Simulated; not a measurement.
# H7NOSi2: single points with varied inputs

How do the results and run time of H7NOSi2 respond when the settings are drawn wide?

The runs use an electronic-structure code, Gaussian basis; the settings change from run to run.

**1. The relaxed structure**

An earlier PBE0-D4 in a triple-zeta def2 set relaxation fixed the geometry.

SMILES `N[SiH](O)[SiH3]`, 11 atoms, charge 0, spin multiplicity 1.

Atoms are counted from 1 here; the program's logs count them from 0.

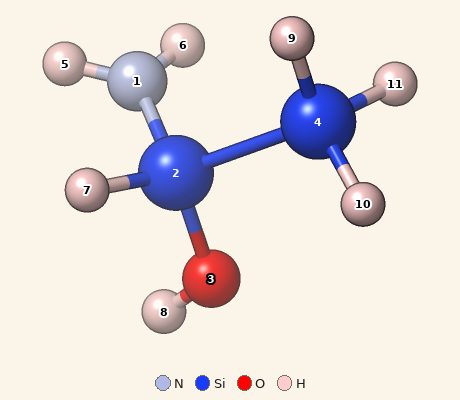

The structure; nitrogen light blue, silicon blue, oxygen red, hydrogen pink; atoms are numbered from 1 in the order of the file.

**2. PBE0/cc-pVTZ**

Set apart from the defaults: multiplicity 3, D4 dispersion, relativity set to scalar.

Input file in.yaml:

```yaml
crystal:
  periodic: [false, false, false]
  atoms:
    - {symbol: N, position_ang: [0.428641, 1.109578, 1.294791]}
    - {symbol: Si, position_ang: [0.573869, -0.246086, 0.264591]}
    - {symbol: O, position_ang: [0.159983, -1.697794, 0.939514]}
    - {symbol: Si, position_ang: [-0.878956, -0.056683, -1.558301]}
    - {symbol: H, position_ang: [1.222064, 1.558471, 1.717520]}
    - {symbol: H, position_ang: [-0.447680, 1.469781, 1.631067]}
    - {symbol: H, position_ang: [2.014393, -0.244912, -0.120560]}
    - {symbol: H, position_ang: [0.623188, -1.959370, 1.737623]}
    - {symbol: H, position_ang: [-0.443939, 1.064054, -2.437055]}
    - {symbol: H, position_ang: [-0.929497, -1.301347, -2.371323]}
    - {symbol: H, position_ang: [-2.256768, 0.247303, -1.077365]}
basis:
  gaussian: {orbitals: cc-pVTZ}
magnetization: {spin_polarized: true, initial_magnetization: 2}
hamiltonian: {xc: {name: PBE0}, dispersion: d4, pseudopotentials: {relativity: scalar}}
output: {forces: true}
```

Started as:

```bash
> dft run in.yaml --threads 4 --pin off --events-out ev --progress --plain --max-ram 10444MiB
```

What it wrote, shortened:

```text
Functional definition: PBE0
  name "PBE0"
  cite "Adamo & Barone, J. Chem. Phys. 110, 6158 (1999) doi:10.1063/1.478522"
  cite "Perdew, Burke & Ernzerhof, Phys. Rev. Lett. 77, 3865 (1996) doi:10.1103/PhysRevLett.77.3865"
  parent pbe
[...]
1333 factors; their error is unknown
[...]
mean field -19425.49842304 eV, -713.8738999708 hartree, gradient 3.5e-6 eV, S^2 2.008274; 6 other end points of the search recorded, 0 dependent functions left out
[...]
reference -19425.49845930 eV, -713.8739013036 hartree; 26, 24 occupied and 200, 202 virtual orbitals, 1333 factors
Total energy: -19425.68969989 eV, -713.8809292656 hartree
Relativity: scalar
Atom 0 at     0.428641     1.109578     1.294791 Å, force    -0.458949     0.032191     0.015588 eV/Å
Atom 1 at     0.573869    -0.246086     0.264591 Å, force     0.534482    -0.761951     0.197553 eV/Å
Atom 2 at     0.159983    -1.697794     0.939514 Å, force    -0.185037    -0.219412    -0.432059 eV/Å
Atom 3 at    -0.878956    -0.056683    -1.558301 Å, force    -0.101443     0.410385    -0.380090 eV/Å
Atom 4 at     1.222064     1.558471     1.717520 Å, force     0.747723     0.655914    -0.161279 eV/Å
Atom 5 at    -0.447680     1.469781     1.631067 Å, force    -0.293644    -0.150356     0.151342 eV/Å
Atom 6 at     2.014393    -0.244912    -0.120560 Å, force     0.313206    -0.059192     0.272941 eV/Å
Atom 7 at     0.623188    -1.959370     1.737623 Å, force     0.029181     0.161840     0.046020 eV/Å
Atom 8 at    -0.443939     1.064054    -2.437055 Å, force     0.081165     0.273997     0.236149 eV/Å
Atom 9 at    -0.929497    -1.301347    -2.371323 Å, force     0.019648    -0.387692     0.280533 eV/Å
Atom 10 at    -2.256768     0.247303    -1.077365 Å, force    -0.686333     0.044276    -0.226697 eV/Å
Dipole moment:     0.162317     0.260601     0.479572 e Å
```

Wall time 7 s (4 threads of Intel Xeon 6975P-C, shared host); peak memory 0.75 GiB.

Largest force 1.008 eV/Å, dipole 2.74 D, ⟨S²⟩ 2.008.

**3. SPW92/def2-TZVPP**

Options: unrestricted orbitals, the search for lower states set to full.

in.yaml: that of step 2 with these lines changed.

```diff
@@ -15,5 +15,5 @@
 basis:
-  gaussian: {orbitals: cc-pVTZ}
-magnetization: {spin_polarized: true, initial_magnetization: 2}
-hamiltonian: {xc: {name: PBE0}, dispersion: d4, pseudopotentials: {relativity: scalar}}
-output: {forces: true}
+  gaussian: {orbitals: def2-TZVPP}
+magnetization: {spin_polarized: true, initial_magnetization: 0}
+hamiltonian: {xc: {name: SPW92}}
+scf: {lower_state_search: full}
```

Same command.

What it wrote:

```text
Functional definition: SPW92
  name "SPW92"
  cite "Dirac, Proc. Camb. Phil. Soc. 26, 376 (1930) doi:10.1017/S0305004100016108"
  cite "Slater, Phys. Rev. 81, 385 (1951) doi:10.1103/PhysRev.81.385"
  cite "Perdew & Wang, Phys. Rev. B 45, 13244 (1992) doi:10.1103/PhysRevB.45.13244"
  exchange = slater_x
  correlation = pw_c
1295 factors; their error is unknown
mean field evaluation 1: about -19304.1814 eV, gradient 6.5e1 eV
mean field evaluation 2: about -19246.4123 eV, gradient 1.2e2 eV
mean field evaluation 4: about -19318.8598 eV, gradient 9.0e0 eV
mean field evaluation 8: about -19319.2290 eV, gradient 1.2e-1 eV
mean field evaluation 16: about -19319.1947 eV, gradient 1.9e-4 eV
mean field evaluation 32: about -19289.1691 eV, gradient 4.3e1 eV
mean field -19319.19471257 eV, -709.9673106666 hartree, gradient 1.3e-5 eV, S^2 0.000000; 0 other end points of the search recorded, 0 dependent functions left out
reference -19319.19475554 eV, -709.9673122456 hartree; 25, 25 occupied and 219, 219 virtual orbitals, 1295 factors
Total energy: -19319.19475554 eV, -709.9673122456 hartree
```

Run time: 1.4 s. Hardware: 4 threads of Intel Xeon 6975P-C, shared host.

⟨S²⟩ 0.000.

**4. B97/def2-TZVP**

Set apart from the defaults: a grid of angular degree 23, the search for lower states set to full.

in.yaml: that of step 3 with these lines changed.

```diff
@@ -15,5 +15,5 @@
 basis:
-  gaussian: {orbitals: def2-TZVPP}
-magnetization: {spin_polarized: true, initial_magnetization: 0}
-hamiltonian: {xc: {name: SPW92}}
+  gaussian: {orbitals: def2-TZVP, final_grid: {core_spheres: 8, valence_spheres: 7, degree: 23}}
+hamiltonian: {xc: {name: B97}}
 scf: {lower_state_search: full}
+output: {forces: true}
```

The command is unchanged.

What it wrote, shortened:

```text
Functional definition: B97
  name "B97"
  cite "Becke, J. Chem. Phys. 107, 8554 (1997) doi:10.1063/1.475007"
[...]
      + integral(e_c_pw_opposite_spin*poly(b97_u_opposite, cos0, cos1, cos2))
1136 factors; their error is unknown
[...]
mean field -19407.07492133 eV, -713.1968487712 hartree, gradient 4.7e-5 eV, S^2 0.000000; 0 other end points of the search recorded, 0 dependent functions left out
[...]
reference -19407.07495075 eV, -713.1968498521 hartree; 25, 25 occupied and 153, 153 virtual orbitals, 1136 factors
Total energy: -19407.07495075 eV, -713.1968498521 hartree
Atom 0 at     0.428641     1.109578     1.294791 Å, force     0.005299     0.083963     0.055495 eV/Å
Atom 1 at     0.573869    -0.246086     0.264591 Å, force     0.141160     0.030240    -0.122112 eV/Å
Atom 2 at     0.159983    -1.697794     0.939514 Å, force    -0.092231    -0.186209     0.018570 eV/Å
Atom 3 at    -0.878956    -0.056683    -1.558301 Å, force    -0.072817     0.008989    -0.107600 eV/Å
Atom 4 at     1.222064     1.558471     1.717520 Å, force     0.067418     0.057200     0.047481 eV/Å
Atom 5 at    -0.447680     1.469781     1.631067 Å, force    -0.074094     0.045203     0.039561 eV/Å
Atom 6 at     2.014393    -0.244912    -0.120560 Å, force    -0.004575     0.000248     0.001705 eV/Å
Atom 7 at     0.623188    -1.959370     1.737623 Å, force     0.046075    -0.041294     0.089329 eV/Å
Atom 8 at    -0.443939     1.064054    -2.437055 Å, force    -0.010238    -0.007759    -0.004071 eV/Å
Atom 9 at    -0.929497    -1.301347    -2.371323 Å, force    -0.006928     0.011264    -0.005240 eV/Å
Atom 10 at    -2.256768     0.247303    -1.077365 Å, force     0.000930    -0.001844    -0.013118 eV/Å
Dipole moment:     0.195715     0.209649     0.463388 e Å
```

It took 1.1 s on 4 threads of Intel Xeon 6975P-C, shared host.

Largest force 0.209 eV/Å, dipole 2.62 D.

**5. B2PLYP/def2-TZVP**

This run has atoms shaken by 0.03 Å.

Input file in.yaml:

```yaml
crystal:
  periodic: [false, false, false]
  atoms:
    - {symbol: N, position_ang: [0.473499, 1.109666, 1.229930]}
    - {symbol: Si, position_ang: [0.530727, -0.254414, 0.293780]}
    - {symbol: O, position_ang: [0.101999, -1.746308, 0.975562]}
    - {symbol: Si, position_ang: [-0.863135, -0.020907, -1.542365]}
    - {symbol: H, position_ang: [1.283422, 1.522492, 1.752388]}
    - {symbol: H, position_ang: [-0.451662, 1.459186, 1.649829]}
    - {symbol: H, position_ang: [1.996111, -0.266328, -0.145939]}
    - {symbol: H, position_ang: [0.633261, -1.959149, 1.724324]}
    - {symbol: H, position_ang: [-0.439881, 1.035116, -2.463303]}
    - {symbol: H, position_ang: [-0.893270, -1.341449, -2.330472]}
    - {symbol: H, position_ang: [-2.302499, 0.266602, -1.075148]}
basis:
  gaussian: {orbitals: def2-TZVP}
hamiltonian: {xc: {name: B2PLYP}}
output: {forces: true}
```

The command is unchanged.

What it wrote, shortened:

```text
Functional definition: B2PLYP
  name "B2PLYP"
  cite "Grimme, J. Chem. Phys. 124, 034108 (2006) doi:10.1063/1.2148954"
  cite "Becke, Phys. Rev. A 38, 3098 (1988) doi:10.1103/PhysRevA.38.3098"
  cite "Lee, Yang & Parr, Phys. Rev. B 37, 785 (1988) doi:10.1103/PhysRevB.37.785"
[...]
1190 factors; integrals over basis functions are off by at most 1.0e-3 eV
[...]
mean field -19394.58281358 eV, -712.7377722785 hartree, gradient 2.8e-6 eV, S^2 0.000000; 0 other end points of the search recorded, 0 dependent functions left out
12 core orbitals not correlated: weight in the atoms' cores, before any rotation towards them, 1.000 or more for the frozen orbitals, at most 0.000 for the correlated occupied ones
reference -19394.58299455 eV, -712.7377789291 hartree; 13, 13 occupied and 153, 153 virtual orbitals, 1190 factors
second order -22.80017447 eV of doubles, -0.00000000 eV of singles
[...]
Atom 1 at     0.530727    -0.254414     0.293780 Å, force     0.977647    -1.928067    -1.134829 eV/Å
Atom 2 at     0.101999    -1.746308     0.975562 Å, force    -0.293148     1.283021    -1.141813 eV/Å
Atom 3 at    -0.863135    -0.020907    -1.542365 Å, force    -1.226089    -1.115617    -0.179167 eV/Å
Atom 4 at     1.283422     1.522492     1.752388 Å, force    -1.259147    -0.752379    -0.847936 eV/Å
Atom 5 at    -0.451662     1.459186     1.649829 Å, force     2.091618    -0.714776    -0.926308 eV/Å
Atom 6 at     1.996111    -0.266328    -0.145939 Å, force    -0.653548    -0.175432     0.242289 eV/Å
Atom 7 at     0.633261    -1.959149     1.724324 Å, force     0.571188    -0.447423     0.951554 eV/Å
Atom 8 at    -0.439881     1.035116    -2.463303 Å, force     0.122187     0.275403    -0.096353 eV/Å
Atom 9 at    -0.893270    -1.341449    -2.330472 Å, force    -0.015554     0.791253     0.426172 eV/Å
Atom 10 at    -2.302499     0.266602    -1.075148 Å, force     0.828673    -0.105681    -0.309433 eV/Å
Dipole moment:     0.218894     0.298074     0.525290 e Å
```

Run time: 3.8 s. Hardware: 4 threads of Intel Xeon 6975P-C, shared host; peak memory 0.59 GiB.

Largest force 4.331 eV/Å, dipole 3.09 D.

**6. r2SCAN0/def2-mTZVPP**

This run has finite nuclei, a point charge of 0.50 e beside it, D3(BJ) dispersion.

Input file in.yaml:

```yaml
crystal:
  periodic: [false, false, false]
  atoms:
    - {symbol: N, position_ang: [0.428641, 1.109578, 1.294791]}
    - {symbol: Si, position_ang: [0.573869, -0.246086, 0.264591]}
    - {symbol: O, position_ang: [0.159983, -1.697794, 0.939514]}
    - {symbol: Si, position_ang: [-0.878956, -0.056683, -1.558301]}
    - {symbol: H, position_ang: [1.222064, 1.558471, 1.717520]}
    - {symbol: H, position_ang: [-0.447680, 1.469781, 1.631067]}
    - {symbol: H, position_ang: [2.014393, -0.244912, -0.120560]}
    - {symbol: H, position_ang: [0.623188, -1.959370, 1.737623]}
    - {symbol: H, position_ang: [-0.443939, 1.064054, -2.437055]}
    - {symbol: H, position_ang: [-0.929497, -1.301347, -2.371323]}
    - {symbol: H, position_ang: [-2.256768, 0.247303, -1.077365]}
basis:
  gaussian: {orbitals: def2-mTZVPP, nuclear_model: gaussian, point_charges: [{charge: 0.50, position_ang: [4.854, -0.139, 0.933]}]}
hamiltonian: {xc: {name: r2SCAN0}, dispersion: d3bj}
output: {forces: true}
```

Same command.

What it wrote, shortened:

```text
Warning: the engine holds no damping parameters fitted to this dispersion correction and functional, so the run takes those fitted to r2scan0 beside the three-body term, which d3bj leaves out (hamiltonian.dispersion, under Limitations)
Functional definition: r2SCAN0
  name "r2SCAN0"
  cite "Bursch, Neugebauer, Ehlert & Grimme, J. Chem. Phys. 156, 134105 (2022) doi:10.1063/5.0086040"
  cite "Furness, Kaplan, Ning, Perdew & Sun, J. Phys. Chem. Lett. 11, 8208 (2020) doi:10.1021/acs.jpclett.0c02405"
  cite "Furness, Kaplan, Ning, Perdew & Sun, J. Phys. Chem. Lett. 11, 9248 (2020) doi:10.1021/acs.jpclett.0c03077"
  parent r2scan
[...]
1227 factors; their error is unknown
[...]
mean field -19405.95382191 eV, -713.1556491272 hartree, gradient 1.2e-5 eV, S^2 0.000000; 0 other end points of the search recorded, 0 dependent functions left out
[...]
reference -19405.95383199 eV, -713.1556494977 hartree; 25, 25 occupied and 112, 112 virtual orbitals, 1227 factors
Total energy: -19406.03066429 eV, -713.1584730326 hartree
Atom 0 at     0.428641     1.109578     1.294791 Å, force     0.204200     0.006659     0.070493 eV/Å
Atom 1 at     0.573869    -0.246086     0.264591 Å, force    -0.385899    -0.026645    -0.105322 eV/Å
Atom 2 at     0.159983    -1.697794     0.939514 Å, force     0.330539     0.091674     0.134962 eV/Å
Atom 3 at    -0.878956    -0.056683    -1.558301 Å, force    -0.132869     0.025689    -0.218308 eV/Å
Atom 4 at     1.222064     1.558471     1.717520 Å, force    -0.222351    -0.002194    -0.011898 eV/Å
Atom 5 at    -0.447680     1.469781     1.631067 Å, force     0.138569    -0.041766    -0.036289 eV/Å
Atom 6 at     2.014393    -0.244912    -0.120560 Å, force     0.081198    -0.002169     0.100089 eV/Å
Atom 7 at     0.623188    -1.959370     1.737623 Å, force    -0.178857    -0.010290    -0.104929 eV/Å
Atom 8 at    -0.443939     1.064054    -2.437055 Å, force    -0.012706    -0.104009     0.105893 eV/Å
Atom 9 at    -0.929497    -1.301347    -2.371323 Å, force     0.036330     0.111076     0.110138 eV/Å
Atom 10 at    -2.256768     0.247303    -1.077365 Å, force     0.177987    -0.035034     0.004421 eV/Å
Dipole moment:     0.002448     0.219903     0.380638 e Å
```

Run time: 1.5 s. Hardware: 4 threads of Intel Xeon 6975P-C, shared host.

Largest force 0.401 eV/Å, dipole 2.11 D.

[end of part 1 of 2]
